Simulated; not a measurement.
# How Bi2Pd (Urvantsevite, I4/mmm) expands on warming, part 2 of 3

Aim: the lattice, expansion, heat capacity and bulk modulus of Bi2Pd (Urvantsevite) as it warms.

DFT PBEsol, scalar-relativistic, plane waves, PAW; PAW set soft_1 (the session's first sound run).

So far. Step 2 (Probe on a coarse mesh): The start is under -1.1 GPa at this level and looks like a metal on this mesh. Step 4 (Relaxing to small residual forces and stress): The residual pressure is 6.5e-4 GPa, small enough for phonons.

## 5. Phonons on strained cells

Thermal expansion follows from how the free energy of the vibrations (and of the electrons in a metal) changes with strain, so the program makes strained cells, their phonons and a fit in one run.

Contents of input.yaml:

```yaml
crystal:
  lattice:
    - [-1.6812369004, 1.6812369004, 6.3961381352]
    - [1.6812369004, -1.6812369004, 6.3961381352]
    - [1.6812369004, 1.6812369004, -6.3961381352]
  atoms:
    - { symbol: Bi, position: [0.3631567087, 0.3631567087, 0.0] }
    - { symbol: Bi, position: [0.6368432913, 0.6368432913, 0.0] }
    - { symbol: Pd, position: [0.0, 0.0, 0.0] }
kpoints:
  mp_grid: { grid: [20, 20, 20] }
hamiltonian:
  xc: pbesol
  pseudopotentials: { kind: paw, paw: { folder: soft_1 }, xc_functional: pbe }
scf:
  occupations: { method: methfessel_paxton, width: 0.2 }
  lower_state_search: "off"
output:
  eigenvalues: true
phonons:
  method: dfpt
  qmesh: [4, 4, 4]
  temperatures: { t_max: 750.0, t_step: 50 }
  thermal_expansion: {}
```

Run with:

```sh
$ dft run input.yaml --threads 18 --pin off --max-ram 92160MiB --backend cuda --events-out ev --progress --plain --runs-dir out --max-vram 78GiB
```

Numbers of over 12 decimals in the logs are rounded to 6 here.

The program printed:

```text
Warning: phonons: the dynamical matrix that this run interpolates holds no multipole term above the dipole-dipole one, and a site of this crystal is no centre of inversion, so its interpolated transverse optical and acoustic branches and sound speeds can stay off near Gamma, and the density of states and the thermodynamics with them. What a run solves at a wave vector of phonons.qpoints, Gamma apart, where the deck admits one, is free of this, and under fd what a larger phonons.supercell samples
[...]
Crystal: 3 atoms, lattice volume = 72.316 Å³
Basis set: ecut = 487.2 eV, 1739 PW (Γ), exchange–correlation on 100×100×100 points (8 copies of the dense FFT grid, shifted against one another)
Bands: 29, of which v1, the nominal top of the filled ones, is band 24 counted from 1 (23 counted from 0)
Symmetry: 16 space group operations
[...]
k-points: 641 of 8000
[...]
SCF iter   1: F=—  HF=-31400.691447 eV  |F-HF|=—  |Δ(HF+E_count)|=         —  Δρ=1.79e-1  dr2=4.42e1  ethr=3.10e-3  ⟨swp⟩=5.8  Hψ=73268  notcnv=0
[...]
SCF iter   2: F=—  HF=-31397.724767 eV  |F-HF|=—  |Δ(HF+E_count)|=    2.97e0  S|Δr|=    0.00e0  Δρ=8.71e-2  dr2=1.20e1  ethr=3.10e-3  ⟨swp⟩=2.2  Hψ=41775  notcnv=0
[...]
SCF iter  12: F=-31396.345867 eV  HF=-31396.345867 eV  |F-HF|=7.28e-12  |Δ(HF+E_count)|=  1.82e-11  S|Δr|=    0.00e0  Δρ=1.32e-7  dr2=1.21e-11  ethr=1.00e-12  ⟨swp⟩=6.5  Hψ=93340  notcnv=0
SCF 1 converged in 12 iterations: F = -31396.345867 eV  dr2 = 1.21e-11
[...]
relax step   1: F+E_penalty+E_count = -31396.34586675 eV  Δ(F+E_penalty+E_count) = +0.000e0 eV  max|allowed force component| = 3.063e-4 eV/Å  Δτ_max = 0.0000 Å  (12 SCF iters, accepted)
[...]
SCF iter   1: F=—  HF=-31396.345871 eV  |F-HF|=—  |Δ(HF+E_count)|=         —  Δρ=3.31e-6  dr2=4.83e-9  ethr=2.64e-10  ⟨swp⟩=3.0  Hψ=81175  notcnv=0
[...]
SCF 2 converged in 5 iterations: F = -31396.345867 eV  dr2 = 4.35e-12
relax step   2: F+E_penalty+E_count = -31396.34586675 eV  Δ(F+E_penalty+E_count) = +7.112e-9 eV  max|allowed force component| = 3.808e-4 eV/Å  Δτ_max = 0.0001 Å  (5 SCF iters, rejected (line search))
[...]
thermal expansion: phonons of cell 12
thermal expansion, phonons of cell 12: device memory: the entry about to start is reckoned to put 27.1 GiB on a device that reports 182.4 GiB free (of which the cap on the GPU budget leaves the run 78.0 GiB)
thermal expansion: phonons of cell 13
[...]
── thermal expansion: 1 new cells, 19 in all ──
thermal expansion: relaxation of cell 19
thermal expansion, relaxation of cell 19: device memory: the entry about to start is reckoned to put 22.7 GiB on a device that reports 182.4 GiB free (of which the cap on the GPU budget leaves the run 78.0 GiB)
thermal expansion: electrons of cell 19
thermal expansion, electrons of cell 19: device memory: the entry about to start is reckoned to put 26.6 GiB on a device that reports 182.4 GiB free (of which the cap on the GPU budget leaves the run 78.0 GiB)
thermal expansion: phonons of cell 19
[...]
--- Relaxed structure (3 steps of the walk, 2 accepted, 0 SCFs on fresh bases) ---
  F+E_penalty+E_count = -31396.34586677 eV   max|allowed force component| = 2.758e-8 eV/Å
  atoms:
    - { symbol: Bi, position: [0.363160, 0.363160, 0] }
    - { symbol: Bi, position: [0.636840, 0.636840, 0] }
    - { symbol: Pd, position: [0, 0, 0] }
--- Thermal expansion: 19 cells in 4 rounds, 0 GPa ---
  no lower state was looked for at cell 6: scf.lower_state_search: off
  without vibrations: a 6.82420, b 6.82420, c 6.82420 Å, V 72.3127 Å³, B 63.85 GPa
  at 0 K: a 6.82904, b 6.82904, c 6.82904 Å, V 72.5008 Å³, B 63.59 GPa
  zero-point expansion: a +0.071, b +0.071, c +0.071, V +0.260 %
      T/K        a/Å        b/Å        c/Å       V/Å³ | expansion of a, b, c, V (1e-6/K)   | that of V in the mean from 25 °C | C_P, C_V (J/mol K of the cell) | B_T, B_S (GPa)
     0.00    6.82904    6.82904    6.82904    72.5008 |    0.00    0.00    0.00    0.00 |   46.41 |     0.000     0.000 |    63.59    63.59
   100.00    6.83476    6.83476    6.83476    72.7380 |   12.46   12.46   12.46   49.79 |   53.55 |    68.916    68.238 |    62.47    63.09
   200.00    6.84334    6.84334    6.84334    73.1210 |   12.35   12.35   12.35   54.21 |   55.03 |    75.378    73.799 |    61.02    62.33
   298.15    6.85138    6.85138    6.85138    73.5181 |   11.52   11.52   11.52   56.05 |       - |    77.697    75.227 |    59.56    61.52
   350.00    6.85538    6.85538    6.85538    73.7336 |   11.03   11.03   11.03   56.88 |   56.55 |    78.640    75.685 |    58.78    61.07
   450.00    6.86262    6.86262    6.86262    74.1601 |   10.07   10.07   10.07   58.47 |   57.51 |    80.311    76.380 |    57.22    60.17
   550.00    6.86921    6.86921    6.86921    74.6011 |    9.13    9.13    9.13   60.14 |   58.49 |    81.943    76.973 |    55.62    59.21
   650.00    6.87517    6.87517    6.87517    75.0578 |    8.22    8.22    8.22   61.96 |   59.52 |    83.620    77.534 |    53.96    58.19
   750.00    6.88052    6.88052    6.88052    75.5317 |    7.34    7.34    7.34   63.96 |   60.62 |    85.388    78.096 |    52.24    57.12
      T/K   α, β, γ (°)                       their rates (1e-6 °/K)
   100.00  151.45782  151.45782   40.80561     -194.1    -194.1     283.8
   200.00  151.43455  151.43455   40.83963     -268.8    -268.8     393.1
   298.15  151.40481  151.40481   40.88312     -337.3    -337.3     493.2
   350.00  151.38638  151.38638   40.91008     -373.6    -373.6     546.4
   450.00  151.34549  151.34549   40.96988     -444.3    -444.3     649.9
   550.00  151.29748  151.29748   41.04011     -516.1    -516.1     755.0
   650.00  151.24223  151.24223   41.12095     -589.3    -589.3     862.1
   750.00  151.17956  151.17956   41.21265     -664.5    -664.5     972.4
  stiffness (GPa) against the strains that keep the symmetry, 3 along the crystal's axis
    without vibrations: C11 + C12 168.54, C13 48.70, C33 75.09
  the static fit leaves 0.003 meV an atom of the energies and, of the stresses, 0.003 GPa of each cell's largest along a strain (root mean squares over the cells), whose Pulay part it has at -0.009 GPa
  vibrations' free energy: its fit leaves 0.0063 meV an atom at the most
  the electrons' free energy at temperature is in it; its fit leaves 0.0018 meV an atom at the most
  free energies summed between the sampled wave vectors
  estimated error of the fitted expansion in any direction: up to 12.135e-6/K, at 750 K (an estimate, not a bound: it was exceeded on models of known expansion)
  by sums over the sampled wave vectors an expansion of the volume parts by up to 2.56e-6/K
  by a static energy of one degree less an expansion of the volume parts by up to 0.13e-6/K
  the FFT grids of the static calculations differ: 50 × 50 × 50, 54 × 54 × 54
```

The job ended after 26 min (1 × NVIDIA GB200 with 18 threads of Arm Neoverse V2, shared host; peak memory 12 GiB).

This step gave:

```
pressure                                         : -0.001296 GPa
volume expansion coefficient at 298 K            : 56.05 1e-6/K
C_P at 298 K                                     : 25.90 J/mol-atom/K
entropy at 298 K                                 : 54.44 J/mol-atom/K
isothermal bulk modulus at 298 K                 : 59.56 GPa
Grüneisen parameter at 298 K                     : 1.965
volume at 298 K                                  : 24.51 Å³/atom
principal linear expansion coefficients at 298 K : 9.914, 23.07, 23.07 1e-6/K
```

Strained cells of the study; zero-point energy where phonons were solved; the pressures are stresses at a fixed cutoff and can carry an offset from the finite basis. Expansion cells, by row:

```csv
cell,|a| (Å),|b| (Å),|c| (Å),V (Å³/atom),E - E_lowest (meV/atom),"pressure, compression positive (GPa)",gap (eV),zero-point energy (meV/atom)
1,6.824,6.824,6.824,24.11,0,-0.01,-,-
2,6.878,6.878,6.878,24.69,2.794,-1.494,-,-
3,6.77,6.77,6.77,23.54,3.005,1.734,-,-
4,6.879,6.879,6.879,24.11,0.435,0.143,-,-
5,6.769,6.769,6.769,24.11,0.454,-0.151,-,-
6,6.827,6.827,6.827,24.12,0.001,-0.04,-,13.52
7,6.861,6.861,6.861,24.48,1.177,-0.995,-,13.13
8,6.854,6.854,6.854,24.12,0.118,0.036,-,13.55
9,6.895,6.895,6.895,24.89,4.958,-1.943,-,12.72
10,6.929,6.929,6.929,25.28,10.75,-2.729,-,12.36
11,6.964,6.964,6.964,25.68,18.48,-3.411,-,12.03
12,6.866,6.866,6.866,24.88,5.301,-1.992,-,12.68
13,6.993,6.993,6.993,25.7,18.03,-3.347,-,12.07
14,6.759,6.759,6.759,23.41,4.611,2.179,-,-
15,6.793,6.793,6.793,23.76,1.093,1.018,-,-
16,7.017,7.017,7.017,26.31,33.5,-4.268,-,-
17,6.953,6.953,6.953,24.91,4.854,-1.833,-,-
18,6.838,6.838,6.838,24.87,5.845,-2.037,-,-
19,6.883,6.883,6.883,25.23,10.93,-2.742,-,12.33
```

Quasi-harmonic; a, b, c are the run's own cell vectors. Expansion, by row:

```csv
T (K),a (Å),b (Å),c (Å),alpha (deg),beta (deg),gamma (deg),cell volume (Å³/cell),alpha_a (1e-6/K),alpha_b (1e-6/K),alpha_c (1e-6/K),alpha_V (1e-6/K),C_P (J/mol-atom/K),C_V (J/mol-atom/K),S (J/mol-atom/K),B_T (GPa),B_S (GPa),Grueneisen,extrapolation,fit error (1e-6/K)
0,6.829,6.829,6.829,151.5,151.5,40.79,72.5,0,0,0,0,0,0,0,63.59,63.59,-,0,0
50,6.831,6.831,6.831,151.5,151.5,40.79,72.57,10.16,10.16,10.16,39.11,17.54,17.47,13.16,63.17,63.43,2.06,0,1.45
100,6.835,6.835,6.835,151.5,151.5,40.81,72.74,12.46,12.46,12.46,49.79,22.97,22.75,27.47,62.47,63.09,1.996,0,1.64
150,6.839,6.839,6.839,151.4,151.4,40.82,72.93,12.62,12.62,12.62,52.75,24.44,24.07,37.11,61.75,62.72,1.981,0,1.88
200,6.843,6.843,6.843,151.4,151.4,40.84,73.12,12.35,12.35,12.35,54.21,25.13,24.6,44.25,61.02,62.33,1.974,0,2
250,6.848,6.848,6.848,151.4,151.4,40.86,73.32,11.95,11.95,11.95,55.22,25.57,24.89,49.9,60.28,61.92,1.969,0,2
298.1,6.851,6.851,6.851,151.4,151.4,40.88,73.52,11.52,11.52,11.52,56.05,25.9,25.08,54.44,59.56,61.52,1.965,0,1.89
300,6.852,6.852,6.852,151.4,151.4,40.88,73.53,11.5,11.5,11.5,56.08,25.91,25.08,54.6,59.54,61.5,1.965,0,1.88
350,6.855,6.855,6.855,151.4,151.4,40.91,73.73,11.03,11.03,11.03,56.88,26.21,25.23,58.61,58.78,61.07,1.961,0,1.66
400,6.859,6.859,6.859,151.4,151.4,40.94,73.95,10.55,10.55,10.55,57.67,26.5,25.35,62.13,58,60.63,1.959,0,1.62
450,6.863,6.863,6.863,151.3,151.3,40.97,74.16,10.07,10.07,10.07,58.47,26.77,25.46,65.27,57.22,60.17,1.956,0,2
500,6.866,6.866,6.866,151.3,151.3,41,74.38,9.6,9.6,9.6,59.29,27.04,25.56,68.1,56.43,59.69,1.954,0,2.81
550,6.869,6.869,6.869,151.3,151.3,41.04,74.6,9.13,9.13,9.13,60.14,27.31,25.66,70.69,55.62,59.21,1.952,0,3.86
600,6.872,6.872,6.872,151.3,151.3,41.08,74.83,8.67,8.67,8.67,61.03,27.59,25.75,73.08,54.79,58.71,1.95,0,5.21
650,6.875,6.875,6.875,151.2,151.2,41.12,75.06,8.22,8.22,8.22,61.96,27.87,25.84,75.3,53.96,58.19,1.949,0,6.96
700,6.878,6.878,6.878,151.2,151.2,41.16,75.29,7.78,7.78,7.78,62.93,28.16,25.94,77.38,53.11,57.66,1.948,0,9.24
750,6.881,6.881,6.881,151.2,151.2,41.21,75.53,7.34,7.34,7.34,63.96,28.46,26.03,79.33,52.24,57.12,1.946,0,12.14
```

Expansion coefficient against temperature; values in 1e-6/K:

```csv
temperature (K),volume,principal 1,principal 2
0,0,0,0
50,39.1,9.52,14.8
100,49.8,11.5,19.1
150,52.8,11.5,20.6
200,54.2,11.1,21.6
250,55.2,10.5,22.4
298,56.0,9.91,23.1
300,56.1,9.89,23.1
350,56.9,9.25,23.8
400,57.7,8.6,24.5
450,58.5,7.95,25.3
500,59.3,7.31,26.0
550,60.1,6.67,26.7
600,61.0,6.03,27.5
650,62.0,5.4,28.3
700,62.9,4.77,29.1
750,64.0,4.15,29.9
```

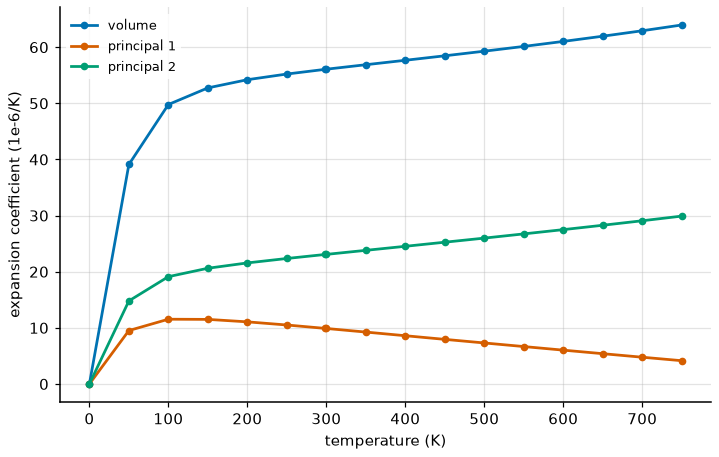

Expansion coefficient against temperature.

At 298 K the volume expansion is 56.0 × 10⁻⁶/K and B_T is 59.6 GPa. The program raised the cutoff to 487.2 eV by itself: with no cutoff typed, the study takes about 1.16 times the default for its relaxations and scales it with the volume for the phonons.

## 6. A new level, relaxed again

The functional, the potentials or the cutoff change, so the crystal is relaxed again at the new setting.

This step: DFT PBE+D3(BJ), scalar-relativistic, plane waves, PAW; PAW set soft_1.

input.yaml, the sections that differ from step 5:

```yaml
hamiltonian:
  xc: pbe
  dispersion: d3bj
  pseudopotentials: { kind: paw, paw: { folder: soft_1 } }
output:
  forces: true
  stress: true
  eigenvalues: true
relax:
  adjacent_minimum: "off"
  f_tol: 0.001
  max_steps: 60
  cell: { stress_tol: 0.01 }
# crystal, kpoints, scf: as in step 5
# phonons: removed
```

The program printed:

```text
[...]
Crystal: 3 atoms, lattice volume = 72.316 Å³
Basis set: ecut = 420 eV, 1417 PW (Γ), FFT grids on a1+a3, a2+a3, a3, exchange–correlation on 48×48×96 points (8 copies of the dense FFT grid, shifted against one another)
Bands: 29, of which v1, the nominal top of the filled ones, is band 24 counted from 1 (23 counted from 0)
Symmetry: 16 space group operations
[...]
k-points: 641 of 8000
[...]
SCF iter   1: F=—  HF=-31777.535185 eV  |F-HF|=—  |Δ(HF+E_count)|=         —  Δρ=1.67e-1  dr2=3.88e1  ethr=3.10e-3  ⟨swp⟩=5.6  Hψ=72249  notcnv=0
[...]
SCF iter   2: F=—  HF=-31774.909616 eV  |F-HF|=—  |Δ(HF+E_count)|=    2.63e0  S|Δr|=    0.00e0  Δρ=8.26e-2  dr2=1.09e1  ethr=3.10e-3  ⟨swp⟩=2.0  Hψ=41669  notcnv=0
[...]
SCF iter   9: F=-31773.654861 eV  HF=-31773.654861 eV  |F-HF|=2.34e-9  |Δ(HF+E_count)|=   1.99e-7  S|Δr|=    0.00e0  Δρ=8.83e-6  dr2=4.39e-8  ethr=2.08e-10  ⟨swp⟩=4.7  Hψ=108322  notcnv=0
SCF 1 converged in 9 iterations: F = -31773.654861 eV  dr2 = 4.39e-8
[...]
relax step   1: F+E_penalty+E_count = -31773.65486143 eV  Δ(F+E_penalty+E_count) = +0.000e0 eV  max|allowed force component| = 2.225e-1 eV/Å  Δτ_max = 0.0000 Å  P = +0.640 GPa  Ω = 72.316 Å³  (9 SCF iters, dr2 threshold 1.00e-7 eV, accepted)
[...]
Crystal: 3 atoms, lattice volume = 71.406 Å³
Basis set: ecut = 420 eV, 1401 PW (Γ), FFT grids on a1+a3, a2+a3, a3, exchange–correlation on 48×48×96 points (8 copies of the dense FFT grid, shifted against one another)
[...]
SCF iter   1: F=—  HF=-31773.644044 eV  |F-HF|=—  |Δ(HF+E_count)|=         —  Δρ=2.61e-3  dr2=5.14e-3  ethr=1.16e-5  ⟨swp⟩=1.7  Hψ=97501  notcnv=0
[...]
SCF 2 converged in 7 iterations: F = -31773.643365 eV  dr2 = 3.28e-8
[...]
SCF 3 converged in 11 iterations: F = -31773.661860 eV  dr2 = 5.02e-13
[...]
SCF 4 converged in 5 iterations: F = -31773.662012 eV  dr2 = 8.70e-8
[...]
SCF 5 converged in 5 iterations: F = -31773.662046 eV  dr2 = 2.58e-9
[...]
SCF 6 converged in 5 iterations: F = -31773.662046 eV  dr2 = 1.20e-10
[...]
SCF iter   6: F=—  HF=-31773.662014 eV  |F-HF|=—  |Δ(HF+E_count)|=  1.09e-11  S|Δr|=    0.00e0  Δρ=2.67e-8  dr2=1.25e-12  ethr=1.00e-12  ⟨swp⟩=1.0  Hψ=18589  notcnv=0
SCF iter   7: F=-31773.662014 eV  HF=-31773.662014 eV  |F-HF|=3.64e-12  |Δ(HF+E_count)|=  3.64e-12  S|Δr|=    0.00e0  Δρ=4.74e-9  dr2=5.32e-14  ethr=1.00e-12  ⟨swp⟩=4.2  Hψ=66447  notcnv=0
SCF 7 converged in 7 iterations: F = -31773.662014 eV  dr2 = 5.32e-14
relax step   7: F+E_penalty+E_count = -31773.66201353 eV  Δ(F+E_penalty+E_count) = +3.268e-5 eV  max|allowed force component| = 3.029e-6 eV/Å  Δτ_max = 0.0000 Å  P = -0.000 GPa  Ω = 72.125 Å³  stress off target by 1.79e-4 GPa  SCF on the basis re-selected at this cell (its energy is not comparable with the rows above)  (7 SCF iters)
[...]
SCF converged after 7 iterations
[...]
Free energy (F): -31773.662014 eV
[...]
Internal energy: -31773.661379 eV  (E = F + TS)
E sigma→0 (E₀):  -31773.661855 eV
Entropy (-TS):   -0.000634 eV (-0.211 meV/atom)
Fermi energy:    14.738673 eV
[...]
--- Stress (GPa, compression-positive) ---
       -0.000179       0.000000      -0.000000
        0.000000      -0.000179       0.000000
       -0.000000       0.000000       0.000096
  P = ⅓ Tr σ = -0.0001 GPa (-0.001 kbar)
--- Band table (eV; the first three rows and the last of 641) ---
  k-point 0: bands = [... 20 lower, 11.9607, 12.1699, 16.7209, 17.2389, 17.2389, 17.6916, 17.6916, 19.4817, ... 1 higher]
  k-point 1: bands = [... 20 lower, 11.9628, 12.1256, 16.2187, 16.6944, 17.0338, 17.3447, 17.8899, 20.1271, ... 1 higher]
  k-point 2: bands = [... 20 lower, 11.9673, 11.9898, 15.3078, 15.8075, 16.5088, 16.6193, 18.1422, 21.2441, ... 1 higher]
  k-point 640: bands = [... 20 lower, 12.0168, 12.1700, 13.1850, 16.1048, 16.1048, 19.5097, 19.5097, 20.6665, ... 1 higher]
--- Relaxed structure (6 steps of the walk, 5 accepted, 1 SCFs on fresh bases) ---
[...]
cell:  # Å, volume = 72.1245 Å³
    - [-1.685870, 1.685870, 6.344168]
    - [1.685870, -1.685870, 6.344168]
    - [1.685870, 1.685870, -6.344168]
  atoms:
    - { symbol: Bi, position: [0.360615, 0.360615, 0] }
    - { symbol: Bi, position: [0.639385, 0.639385, 0] }
    - { symbol: Pd, position: [0, 0, 0] }
```

Wall time 17 s (1 × NVIDIA GB200 with 18 threads); peak memory 1.3 GiB; 2.2 min of CPU time.

Relaxation path:

```csv
step,energy less that of the first step (eV),largest force component (eV/Å),pressure (GPa),volume (Å³)
1,0.0000,0.2225,0.64,72.32
2,0.0115,0.3738,-0.22,71.41
3,-0.0070,0.0003,-0.11,72.27
4,-0.0072,0.0042,0.00,72.13
5,-0.0072,0.0015,0.01,72.11
6,-0.0072,0.0000,0.00,72.12
7*,-0.0072,0.0000,0.00,72.12
```

Relaxation steps marked * repeat the geometry before them on a plane-wave basis chosen anew for their cell, so energy and pressure can jump there. Relaxation step 2 was tried and not accepted.

Forces are held to the 16 operations that the run works with; a distortion that breaks them can't arise in this run.

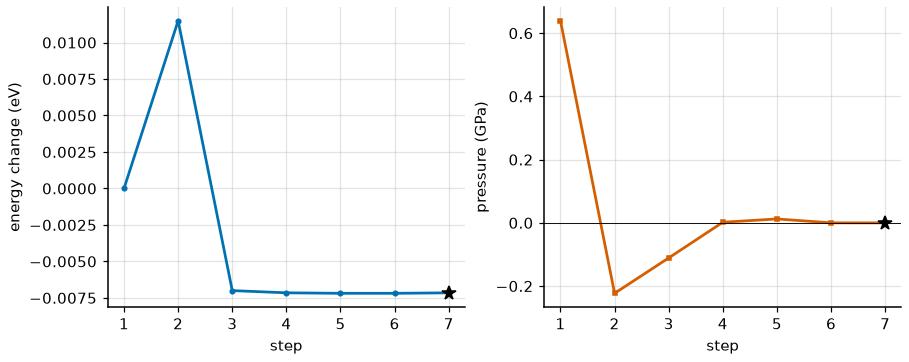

Energy and pressure along the relaxation. Stars mark steps on a basis chosen anew.

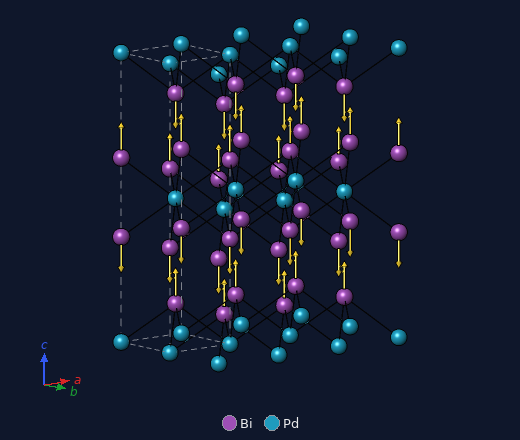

Displacements in the relaxation, exaggerated, measured against the changing cell; the longest in the cell stands for 0.03 Å. 3×2×1 conventional cells are drawn. Some periodic images of atoms are drawn too.

```csv
"conventional cell, symmetrised",before,after,change
a (Å),3.362,3.372,+0.3 %
b (Å),3.362,3.372,+0.3 %
c (Å),12.792,12.688,-0.8 %
volume (Å³/atom),24.11,24.04,-0.3 %
```

The atoms that moved most (Å, as changes of fractional coordinates times the final cell):

```csv
atom,dx,dy,dz,length
Bi2,0.000,0.000,0.032,0.032
Bi1,0.000,0.000,-0.032,0.032
```

The relaxed structure:

```cif
data_structure
_symmetry_space_group_name_H-M 'P 1'
_symmetry_Int_Tables_number 1
_cell_length_a 6.7774
_cell_length_b 6.7774
_cell_length_c 6.7774
_cell_angle_alpha 151.193
_cell_angle_beta 151.193
_cell_angle_gamma 41.193
_cell_volume 72.12
loop_
_atom_site_label
_atom_site_type_symbol
_atom_site_fract_x
_atom_site_fract_y
_atom_site_fract_z
_atom_site_occupancy
Bi1 Bi 0.36062 0.36062 0.00000 1
Bi2 Bi 0.63938 0.63938 0.00000 1
Pd3 Pd 0.00000 0.00000 0.00000 1
```

Numbers from this step:

```yaml
pressure: -8.73e-5 GPa
volume_per_atom: 24.04 Å³/atom
```

The residual pressure is -8.7e-5 GPa, small enough for phonons.

(Part 2 of 3 ends here.)

[Logs are printed without paths, hosts, clocks, repeated set-up lines and the standing remarks that a program may print on its own settings, such as how far it seeks lower states.]

[Hosts, paths, dates, database ids (printed as entryN), source tags and the programs' standing remarks are cut or masked in the printed files.]

[A step with changed settings may run another functional than the one named; its input shows which.]
